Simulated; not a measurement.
# Run report: C2H12BNSi2, single-point calculation

C2H12BNSi2, computed with RKS r2SCAN0-D4/def2-TZVPP.

The geometry comes from this level: PBE0-D4/def2-TZVP.

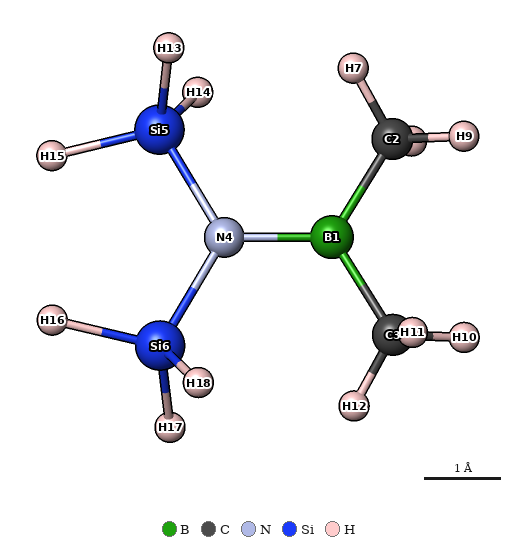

**Figure 1.** The structure as given in the input (ball-and-stick view, seen at a tilt; atoms are numbered from 1 in the order of the input).

### Input file
```yaml
crystal:
  periodic: [false, false, false]
  atoms:
    - {symbol: B, position_ang: [-0.959893, 0.018610, -0.278754]}
    - {symbol: C, position_ang: [-1.099260, -0.788743, -1.627073]}
    - {symbol: C, position_ang: [-1.843905, -0.424270, 0.950672]}
    - {symbol: N, position_ang: [-0.053422, 1.126149, -0.173818]}
    - {symbol: Si, position_ang: [0.838835, 1.644191, -1.585506]}
    - {symbol: Si, position_ang: [0.140928, 1.935001, 1.364264]}
    - {symbol: H, position_ang: [-0.229038, -0.764991, -2.288737]}
    - {symbol: H, position_ang: [-1.940633, -0.375632, -2.198763]}
    - {symbol: H, position_ang: [-1.349334, -1.836046, -1.437052]}
    - {symbol: H, position_ang: [-2.799311, -0.840891, 0.620339]}
    - {symbol: H, position_ang: [-1.327564, -1.235287, 1.480626]}
    - {symbol: H, position_ang: [-2.053253, 0.351587, 1.692052]}
    - {symbol: H, position_ang: [1.885040, 0.659032, -1.967404]}
    - {symbol: H, position_ang: [-0.071955, 1.838756, -2.741906]}
    - {symbol: H, position_ang: [1.495213, 2.938311, -1.272845]}
    - {symbol: H, position_ang: [1.298216, 2.858878, 1.261782]}
    - {symbol: H, position_ang: [-1.066806, 2.722128, 1.728559]}
    - {symbol: H, position_ang: [0.409189, 0.953196, 2.445329]}
basis:
  gaussian: {orbitals: def2-TZVPP}
hamiltonian: {xc: {name: r2SCAN0}, dispersion: d4}
```

Launched with:
```bash
dft run in.yaml --threads 4 --pin off --events-out ev --progress --plain --max-ram 66560MiB --backend cuda --devices 0, --max-vram 37GiB
```

### What the program printed
```
Functional definition: r2SCAN0
  name "r2SCAN0"
  cite "Bursch, Neugebauer, Ehlert & Grimme, J. Chem. Phys. 156, 134105 (2022) doi:10.1063/5.0086040"
  cite "Furness, Kaplan, Ning, Perdew & Sun, J. Phys. Chem. Lett. 11, 8208 (2020) doi:10.1021/acs.jpclett.0c02405"
  cite "Furness, Kaplan, Ning, Perdew & Sun, J. Phys. Chem. Lett. 11, 9248 (2020) doi:10.1021/acs.jpclett.0c03077"
  parent r2scan
  parameter a = 0.25
  parameter k0 = 0.174
  parameter k1 = 0.065
  parameter a1 = 4.9479
  exchange = (1 - a)*r2scan_x(k0 = k0, k1 = k1, a1 = a1) + a*exact_x
  correlation = r2scan_c
1974 factors; their error is unknown
mean field evaluation 1: about -20179.0999 eV, gradient 7.6e1 eV
mean field evaluation 2: about -20171.1132 eV, gradient 9.2e1 eV
mean field evaluation 4: about -20191.2390 eV, gradient 4.7e0 eV
mean field evaluation 8: about -20191.2932 eV, gradient 3.4e-2 eV
mean field evaluation 16: about -20191.3160 eV, gradient 5.5e-5 eV
mean field -20191.31600654 eV, -742.0171770748 hartree, gradient 5.5e-5 eV, S^2 0.000000; 0 other end points of the search recorded, 0 dependent functions left out
reference -20191.31601986 eV, -742.0171775645 hartree; 32, 32 occupied and 344, 344 virtual orbitals, 1974 factors
Total energy: -20191.46272732 eV, -742.0225689638 hartree
```

### Results in brief

```json
{"quantity": "outcome", "value": "converged"}
{"quantity": "total energy", "value": "−20191.4627 eV"}
{"quantity": "mean-field energy", "value": "−20191.3160 eV"}
{"quantity": "dispersion energy", "value": "−0.1467 eV"}
{"quantity": "SCF solution under orbital rotations", "value": "stable"}
{"quantity": "hardware", "value": "4 CPU threads and a GPU, shared host"}
{"quantity": "wall time", "value": "3.7 s (CPU time 4 s)"}
{"quantity": "peak memory", "value": "1.2 GiB"}
```

Hardware used: one NVIDIA H100 GPU, with 4 threads of AMD EPYC 7R13. The machine and GPU were shared with other jobs. The program was a development build.
